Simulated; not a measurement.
# CF+ (singlet): correlated methods under varied settings

What do other methods and options give for CF+ (singlet) at this geometry, and how long do they take?

Computed with an electronic-structure code, Gaussian basis. Level: the settings change from run to run.

9 further runs of the same task are left out: 2 that didn't finish, 7 set aside as unsound or not needed. Runs told in other sessions of the task aren't counted.

### Step 1. The geometry

The geometry is a PBE0/def2-TZVP stationary point (not a proven minimum) of the parent state, kept for this charge and spin.

2 atoms, charge 1, spin multiplicity 1.

Atoms are counted from 1 here; the program's logs count them from 0.

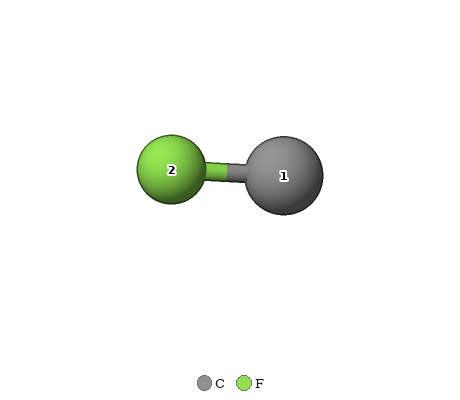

The geometry (carbon grey, fluorine green); atoms are numbered from 1 in the order of the file.

### Step 2. CCSD on UHF/6-31G

The input, in.yaml:

```yaml
crystal:
  periodic: [false, false, false]
  atoms:
    - {symbol: C, position_ang: [0.000000, 0.000000, 0.000000]}
    - {symbol: F, position_ang: [0.000000, 0.000000, 1.206700]}
basis:
  gaussian: {orbitals: 6-31G}
total_charge: 1
magnetization: {spin_polarized: true, initial_magnetization: 0}
correlation: {method: ccsd, electrons: outside_noble_gas, diis_vectors: 12}
scf: {lower_state_search: off}
```

Started as:

```
$ dft run in.yaml --threads 1 --pin off --events-out ev --progress --plain --max-ram 2393MiB
```

Output:

```text
Functional definition: HF
  name "HF"
  cite "Fock, Z. Phys. 61, 126 (1930) doi:10.1007/BF01340294"
  parent pbe
  exchange = exact_x
  correlation = 0
these checks for a lower state are left out or cut short: stability, starts, cluster_reference, orbital_swaps, neighbouring_geometries, increment
202 factors; integrals over basis functions are off by at most 1.8e-4 eV
mean field evaluation 1: about -3716.2565 eV, gradient 3.9e1 eV
mean field evaluation 2: about -3716.2673 eV, gradient 3.8e1 eV
mean field evaluation 4: about -3721.4762 eV, gradient 1.4e0 eV
mean field evaluation 8: about -3721.4998 eV, gradient 3.1e-4 eV
mean field -3721.49977001 eV, -136.7625940247 hartree, gradient 2.5e-6 eV, S^2 0.000000; 0 other end points of the search recorded, 0 dependent functions left out
2 core orbitals not correlated: weight in the atoms' cores, before any rotation towards them, 1.000 or more for the frozen orbitals, at most 0.000 for the correlated occupied ones
reference -3721.49977001 eV, -136.7625940247 hartree; 5, 5 occupied and 11, 11 virtual orbitals, 202 factors
second order -5.43599288 eV of doubles, -0.00000000 eV of singles
cycle   1  -5.12660795 eV  change    3.1e-1 eV  update   1.3e-1
cycle   2  -5.51521682 eV  change   -3.9e-1 eV  update   4.8e-2
cycle   3  -5.64835517 eV  change   -1.3e-1 eV  update   2.4e-2
cycle   4  -5.64419879 eV  change    4.2e-3 eV  update   2.9e-3
cycle   5  -5.64433085 eV  change   -1.3e-4 eV  update   9.3e-4
cycle   6  -5.64434436 eV  change   -1.4e-5 eV  update   2.5e-4
cycle   7  -5.64418167 eV  change    1.6e-4 eV  update   6.6e-5
cycle   8  -5.64417608 eV  change    5.6e-6 eV  update   1.4e-5
cycle   9  -5.64417067 eV  change    5.4e-6 eV  update   4.9e-6
Total energy: -3727.14394068 eV, -136.9700134711 hartree
Checks for a lower state left out: stability, starts, cluster_reference, orbital_swaps, neighbouring_geometries, increment
```

Run time: 0.21 s. Hardware: 1 thread of Arm Neoverse V2, shared host.

From the report: ⟨S²⟩ of the determinant 0.000 (pure singlet: 0.00); correlation -5.6442 eV; T1 0.028; largest double amplitude 0.11.

### Step 3. CASSCF(2,2)/6-31G*

The input, in.yaml:

```yaml
crystal:
  periodic: [false, false, false]
  atoms:
    - {symbol: C, position_ang: [0.000000, 0.000000, 0.000000]}
    - {symbol: F, position_ang: [0.000000, 0.000000, 1.206700]}
basis:
  gaussian: {orbitals: "6-31G*"}
total_charge: 1
correlation: {active_space: {window: {electrons: 2, orbitals: 2}}}
```

The command is unchanged.

Output:

```text
Functional definition: HF
  name "HF"
  cite "Fock, Z. Phys. 61, 126 (1930) doi:10.1007/BF01340294"
  parent pbe
  exchange = exact_x
  correlation = 0
272 factors; integrals over basis functions are off by at most 8.7e-4 eV
mean field evaluation 1: about -3718.5203 eV, gradient 5.5e1 eV
mean field evaluation 2: about -3718.5264 eV, gradient 5.5e1 eV
mean field evaluation 4: about -3723.6115 eV, gradient 2.5e0 eV
mean field evaluation 8: about -3723.6405 eV, gradient 2.1e-1 eV
mean field -3723.64065561 eV, -136.8412701195 hartree, gradient 8.7e-6 eV, S^2 0.000000; 0 other end points of the search recorded, 0 dependent functions left out
reference -3723.64065561 eV, -136.8412701195 hartree; 7, 7 occupied and 23, 23 virtual orbitals, 272 factors
state -3724.22822662 eV, -136.8628629557 hartree
Total energy: -3724.22822662 eV, -136.8628629557 hartree
```

It took 0.21 s on 1 thread of Arm Neoverse V2, shared host.

From the report: 4 determinants; active occupations 1.94, 0.06.

### Step 4. BCCD(T)/6-31G

The input, in.yaml:

```yaml
crystal:
  periodic: [false, false, false]
  atoms:
    - {symbol: C, position_ang: [0.000000, 0.000000, 0.000000]}
    - {symbol: F, position_ang: [0.000000, 0.000000, 1.206700]}
basis:
  gaussian: {orbitals: 6-31G}
total_charge: 1
magnetization: {spin_polarized: true, initial_magnetization: 0}
hamiltonian: {xc: {name: PBE0}}
correlation: {method: bccd_t, electrons: all}
scf: {omitted_lower_state_checks: [cluster_reference]}
output: {forces: true}
```

The command is unchanged.

Output (excerpt; [...] marks lines left out):

```text
Functional definition: PBE0
  name "PBE0"
  cite "Adamo & Barone, J. Chem. Phys. 110, 6158 (1999) doi:10.1063/1.478522"
  cite "Perdew, Burke & Ernzerhof, Phys. Rev. Lett. 77, 3865 (1996) doi:10.1103/PhysRevLett.77.3865"
  parent pbe
[...]
202 factors; integrals over basis functions are off by at most 1.8e-4 eV
[...]
mean field -3734.18358464 eV, -137.2287156149 hartree, gradient 4.0e-7 eV, S^2 0.000000; 1 other end points of the search recorded, 0 dependent functions left out
reference -3721.12051643 eV, -136.7486567127 hartree; 7, 7 occupied and 11, 11 virtual orbitals, 202 factors
second order -6.15866991 eV of doubles, -0.34104028 eV of singles
cycle   1  -5.26257169 eV  change     1.2e0 eV  update   1.6e-1
[...]
cycle  11  -6.01098560 eV  change   -5.1e-7 eV  update   3.1e-7
perturbative correction -0.32528292 eV, -0.0119539267 hartree
[...]
Total energy: -3727.45678494 eV, -136.9815102857 hartree
Atom 0 at     0.000000     0.000000     0.000000 Å, force    -0.000000    -0.000000    -2.037200 eV/Å
Atom 1 at     0.000000     0.000000     1.206700 Å, force    -0.000000     0.000000     2.037200 eV/Å
Dipole moment:     0.000000     0.000000    -0.345657 e Å
Checks for a lower state left out: cluster_reference
```

Run time: 1 s. Hardware: 1 thread of Arm Neoverse V2, shared host.

From the report: ⟨S²⟩ of the determinant 0.000 (pure singlet: 0.00); correlation -6.3363 eV; largest double amplitude 0.11.

### Step 5. CISD/6-31G

The input, in.yaml:

```yaml
crystal:
  periodic: [false, false, false]
  atoms:
    - {symbol: C, position_ang: [0.000000, 0.000000, 0.000000]}
    - {symbol: F, position_ang: [0.000000, 0.000000, 1.206700]}
basis:
  gaussian: {orbitals: 6-31G}
total_charge: 1
correlation: {active_space: {ras: {orbitals: [5, 0, 11], electrons: 10, max_holes: 2, max_particles: 2}, fixed_orbitals: true}}
scf: {lower_state_search: off}
output: {forces: true}
```

Launched as before.

Output (excerpt; [...] marks lines left out):

```text
Functional definition: HF
  name "HF"
  cite "Fock, Z. Phys. 61, 126 (1930) doi:10.1007/BF01340294"
  parent pbe
[...]
202 factors; integrals over basis functions are off by at most 1.8e-4 eV
[...]
mean field -3721.49977001 eV, -136.7625940247 hartree, gradient 1.5e-6 eV, S^2 0.000000; 0 other end points of the search recorded, 0 dependent functions left out
reference -3721.49977001 eV, -136.7625940247 hartree; 7, 7 occupied and 11, 11 virtual orbitals, 202 factors
state -3726.82240906 eV, -136.9581974019 hartree
[...]
Total energy: -3726.82240906 eV, -136.9581974019 hartree
Atom 0 at     0.000000     0.000000     0.000000 Å, force     0.000000    -0.000000    -1.130936 eV/Å
Atom 1 at     0.000000     0.000000     1.206700 Å, force     0.000000    -0.000000     1.130936 eV/Å
Dipole moment:     0.000000     0.000000    -0.368612 e Å
Checks for a lower state left out: starts, cluster_reference, orbital_swaps, neighbouring_geometries, increment
```

Run time: 0.27 s. Hardware: 1 thread of Arm Neoverse V2, shared host.

From the report: 1,206 determinants.

### Step 6. CASSCF(2,2)/def2-mTZVP

The input, in.yaml:

```yaml
crystal:
  periodic: [false, false, false]
  atoms:
    - {symbol: C, position_ang: [0.000000, 0.000000, 0.000000]}
    - {symbol: F, position_ang: [0.000000, 0.000000, 1.206700]}
basis:
  gaussian: {orbitals: def2-mTZVP, fitting: {mean_field: def2-universal-jkfit}}
total_charge: 1
correlation: {active_space: {window: {electrons: 2, orbitals: 2}, states: [{multiplicity: 1, weights: [0.5, 1, 1]}, {multiplicity: 3, weights: [1]}], root: 0}}
```

Launched as before.

Output:

```text
Functional definition: HF
  name "HF"
  cite "Fock, Z. Phys. 61, 126 (1930) doi:10.1007/BF01340294"
  parent pbe
  exchange = exact_x
  correlation = 0
152 factors; integrals over basis functions are off by at most 1.6e0 eV
mean field evaluation 1: about -3719.5121 eV, gradient 6.1e1 eV
mean field evaluation 2: about -3720.7517 eV, gradient 5.6e1 eV
mean field evaluation 4: about -3724.9743 eV, gradient 7.3e-1 eV
mean field -3724.97737133 eV, -136.8903935161 hartree, gradient 1.0e-6 eV, S^2 0.000000; 0 other end points of the search recorded, 0 dependent functions left out
reference -3724.97737133 eV, -136.8903935161 hartree; 7, 7 occupied and 31, 31 virtual orbitals, 152 factors
state -3725.00057321 eV, -136.8912461693 hartree
state -3716.94408377 eV, -136.5951756433 hartree
state -3709.61168551 eV, -136.3257149774 hartree
state -3721.23027298 eV, -136.7526901915 hartree
Total energy: -3725.00057321 eV, -136.8912461693 hartree
```

Run time: 0.15 s. Hardware: 1 thread of Arm Neoverse V2, shared host.

From the report: 4 determinants; active occupations (of the averaged states) 1.14, 0.86.

### Step 7. MRCISD+Q(4,5)/6-31G

The input, in.yaml:

```yaml
crystal:
  periodic: [false, false, false]
  atoms:
    - {symbol: C, position_ang: [0.000000, 0.000000, 0.000000]}
    - {symbol: F, position_ang: [0.000000, 0.000000, 1.206700]}
basis:
  gaussian: {orbitals: 6-31G}
total_charge: 1
correlation: {method: fic_mrcisd_q, electrons: outside_noble_gas, active_space: {window: {electrons: 4, orbitals: 5}, states: [{multiplicity: 1, weights: [1, 1, 0.5]}, {multiplicity: 3, weights: [1]}], root: 2}}
```

Same command.

Output (excerpt; [...] marks lines left out):

```text
Functional definition: HF
  name "HF"
  cite "Fock, Z. Phys. 61, 126 (1930) doi:10.1007/BF01340294"
  parent pbe
[...]
344 factors; integrals over basis functions are off by at most 2.5e-8 eV
[...]
mean field -3721.49992992 eV, -136.7625999014 hartree, gradient 1.5e-6 eV, S^2 0.000000; 0 other end points of the search recorded, 0 dependent functions left out
reference -3721.49992992 eV, -136.7625999014 hartree; 7, 7 occupied and 11, 11 virtual orbitals, 344 factors
state -3722.81501436 eV, -136.8109283632 hartree
state -3715.18390085 eV, -136.5304901140 hartree
state -3715.16382047 eV, -136.5297521738 hartree
contracted CI cycle   1: correlation 0.00000000 eV, 0.0000000000 hartree, residual 2.09e1 eV
contracted CI cycle   2: correlation -3.86322543 eV, -0.1419709161 hartree, residual 4.26e0 eV
contracted CI cycle   3: correlation -4.14801879 eV, -0.1524368789 hartree, residual 1.82e0 eV
[...]
contracted CI cycle   2: correlation -3.56338350 eV, -0.1309519283 hartree, residual 3.82e0 eV
contracted CI cycle   3: correlation -3.80616943 eV, -0.1398741465 hartree, residual 1.61e0 eV
contracted CI cycle   4: correlation -3.84679300 eV, -0.1413670354 hartree, residual 5.99e-1 eV
contracted CI cycle   5: correlation -3.85223816 eV, -0.1415671414 hartree, residual 1.85e-1 eV
contracted CI cycle   6: correlation -3.85269463 eV, -0.1415839161 hartree, residual 5.17e-2 eV
contracted CI cycle   7: correlation -3.85274052 eV, -0.1415856026 hartree, residual 1.87e-2 eV
contracted CI cycle   8: correlation -3.85274654 eV, -0.1415858238 hartree, residual 6.83e-3 eV
contracted CI cycle   9: correlation -3.85274715 eV, -0.1415858462 hartree, residual 2.04e-3 eV
contracted CI cycle  10: correlation -3.85274720 eV, -0.1415858482 hartree, residual 5.28e-4 eV
state -3719.03916867 eV, -136.6721685933 hartree; corrected -3723.13763365 eV, -136.8227844035 hartree
Total energy: -3719.37328588 eV, -136.6844471743 hartree
```

Run time: 1.4 s. Hardware: 1 thread of Arm Neoverse V2, shared host.

From the report: 52 determinants; active occupations (of the averaged states) 1.96, 1.27, 0.44, 0.30, 0.02.

### Step 8. NEVPT4(SD)(6,3)/def2-SVP

The input, in.yaml:

```yaml
crystal:
  periodic: [false, false, false]
  atoms:
    - {symbol: C, position_ang: [0.000000, 0.000000, 0.000000]}
    - {symbol: F, position_ang: [0.000000, 0.000000, 1.206700]}
basis:
  gaussian: {orbitals: def2-SVP}
total_charge: 1
correlation: {method: fic_nevpt4_sd, electrons: all, active_space: {window: {electrons: 6, orbitals: 3}}}
```

The command is unchanged.

Output:

```text
Functional definition: HF
  name "HF"
  cite "Fock, Z. Phys. 61, 126 (1930) doi:10.1007/BF01340294"
  parent pbe
  exchange = exact_x
  correlation = 0
276 factors; integrals over basis functions are off by at most 1.4e-3 eV
mean field evaluation 1: about -3715.2163 eV, gradient 5.4e1 eV
mean field evaluation 2: about -3715.2164 eV, gradient 5.4e1 eV
mean field evaluation 4: about -3720.2859 eV, gradient 2.5e0 eV
mean field evaluation 8: about -3720.3137 eV, gradient 2.2e-4 eV
mean field -3720.31367311 eV, -136.7190057675 hartree, gradient 1.6e-6 eV, S^2 0.000000; 0 other end points of the search recorded, 0 dependent functions left out
reference -3720.31367311 eV, -136.7190057675 hartree; 7, 7 occupied and 21, 21 virtual orbitals, 276 factors
state -3720.31367311 eV, -136.7190057675 hartree
state -3720.31367311 eV, -136.7190057675 hartree; corrected -3728.30866279 eV, -137.0128162192 hartree
WARN: 3 active orbitals are nearly empty or full. The corrections depend on them more than the energy does, and are more stable in an active space without them
Total energy: -3728.30866279 eV, -137.0128162192 hartree
```

It took 0.39 s on 1 thread of Arm Neoverse V2, shared host.

From the report: 1 determinant; active occupations 2.00, 2.00, 2.00. The report marks this result as in doubt.

### Step 9. CCSD(T) on RHF/cc-pVTZ-DK

The input, in.yaml:

```yaml
crystal:
  periodic: [false, false, false]
  atoms:
    - {symbol: C, position_ang: [0.000000, 0.000000, 0.000000]}
    - {symbol: F, position_ang: [0.000000, 0.000000, 1.206700]}
basis:
  gaussian: {orbitals: cc-pVTZ-DK, point_charges: [{charge: 1.00, position_ang: [4.225, 0.044, -0.161]}]}
total_charge: 1
magnetization: {spin_polarized: false}
correlation: {method: ccsd_t, electrons: valence}
accuracy: high
```

Same command.

Output (excerpt; [...] marks lines left out):

```text
Functional definition: HF
  name "HF"
  cite "Fock, Z. Phys. 61, 126 (1930) doi:10.1007/BF01340294"
  parent pbe
[...]
863 factors; integrals over basis functions are off by at most 3.3e-9 eV
[...]
mean field -3724.41984512 eV, -136.8699048057 hartree, gradient 2.2e-8 eV, S^2 0.000000; 0 other end points of the search recorded, 0 dependent functions left out
2 core orbitals not correlated: weight in the atoms' cores, before any rotation towards them, 1.000 or more for the frozen orbitals, at most 0.000 for the correlated occupied ones
reference -3724.41984512 eV, -136.8699048057 hartree; 5, 5 occupied and 53, 53 virtual orbitals, 863 factors
second order -9.66882466 eV of doubles, -0.00000000 eV of singles
cycle   1  -9.45707032 eV  change    2.1e-1 eV  update   1.1e-1
[...]
cycle  20  -9.95985398 eV  change   6.7e-10 eV  update   1.0e-9
perturbative correction -0.42902085 eV, -0.0157662254 hartree
Total energy: -3734.80871995 eV, -137.2516889140 hartree
Relativity: scalar
```

Run time: 1.4 s. Hardware: 1 thread of Arm Neoverse V2, shared host.

From the report: correlation -10.3889 eV; T1 0.024; largest double amplitude 0.10.

### Step 10. CISD/def2-SVPD

The input, in.yaml:

```yaml
crystal:
  periodic: [false, false, false]
  atoms:
    - {symbol: C, position_ang: [0.000000, 0.000000, 0.000000]}
    - {symbol: F, position_ang: [0.000000, 0.000000, 1.206700]}
basis:
  gaussian: {orbitals: def2-SVPD}
total_charge: 1
correlation: {active_space: {ras: {orbitals: [5, 0, 36], electrons: 10, max_holes: 2, max_particles: 2}, fixed_orbitals: true}}
```

Same command.

Output:

```text
Functional definition: HF
  name "HF"
  cite "Fock, Z. Phys. 61, 126 (1930) doi:10.1007/BF01340294"
  parent pbe
  exchange = exact_x
  correlation = 0
425 factors; integrals over basis functions are off by at most 1.1e-3 eV
mean field evaluation 1: about -3715.0706 eV, gradient 5.7e1 eV
mean field evaluation 2: about -3715.0735 eV, gradient 5.7e1 eV
mean field evaluation 4: about -3720.4410 eV, gradient 2.7e0 eV
mean field evaluation 8: about -3720.4744 eV, gradient 2.1e-4 eV
mean field -3720.47436361 eV, -136.7249110345 hartree, gradient 3.0e-6 eV, S^2 0.000000; 0 other end points of the search recorded, 0 dependent functions left out
reference -3720.47436361 eV, -136.7249110345 hartree; 7, 7 occupied and 36, 36 virtual orbitals, 425 factors
state -3728.13870216 eV, -137.0065702813 hartree
Total energy: -3728.13870216 eV, -137.0065702813 hartree
```

Wall time 0.81 s (1 thread of Arm Neoverse V2, shared host).

From the report: 12,149 determinants.

### Step 11. The runs in one table

Where basis and cores are those of an earlier FCI/6-31G run (-3727.4072 eV), and the records show the same count of frozen orbitals and kind of state, the miss against it is given; a blank cell means that this couldn't be shown. † marks a result that the program doubts.

```tsv
level	correlated	functions	energy (eV)	from FCI (meV)	time
CCSD on UHF/6-31G	outside noble gas	18	-3727.1439	263.3	0.21 s
CASSCF(2,2)/6-31G*		30	-3724.2282		0.21 s
BCCD(T)/6-31G (on PBE0 orbitals)	all	18	-3727.4568		1 s
CISD/6-31G	outside noble gas	18	-3726.8224	584.8	0.27 s
CASSCF(2,2)/def2-mTZVP (lowest root of an average)		38	-3725.0006		0.15 s
MRCISD+Q(4,5)/6-31G (excited root 2 of an average)	outside noble gas	18	-3719.3733		1.4 s
NEVPT4(SD)(6,3)/def2-SVP †	all	28	-3728.3087		0.39 s
CCSD(T) on RHF/cc-pVTZ-DK (beside a point charge)	valence	60	-3734.8087		1.4 s
CISD/def2-SVPD	valence	43	-3728.1387		0.81 s
```

### Step 12. Summary of results

| quantity | value |
| --- | --- |
| runs | 9 |
| quickest | CASSCF(2,2)/def2-mTZVP (lowest root of an average), 0.15 s |
| slowest | CCSD(T) on RHF/cc-pVTZ-DK (beside a point charge), 1.4 s |

**Reading.** Total energies in different bases, with other cores or another treatment of relativity can't be set against each other. CCSD(T) on RHF/cc-pVTZ-DK (beside a point charge) took 9 times as long as CASSCF(2,2)/def2-mTZVP (lowest root of an average); the jobs differ in more than the method. Among the correlated runs with a miss given, it spans +263 to +585 meV.
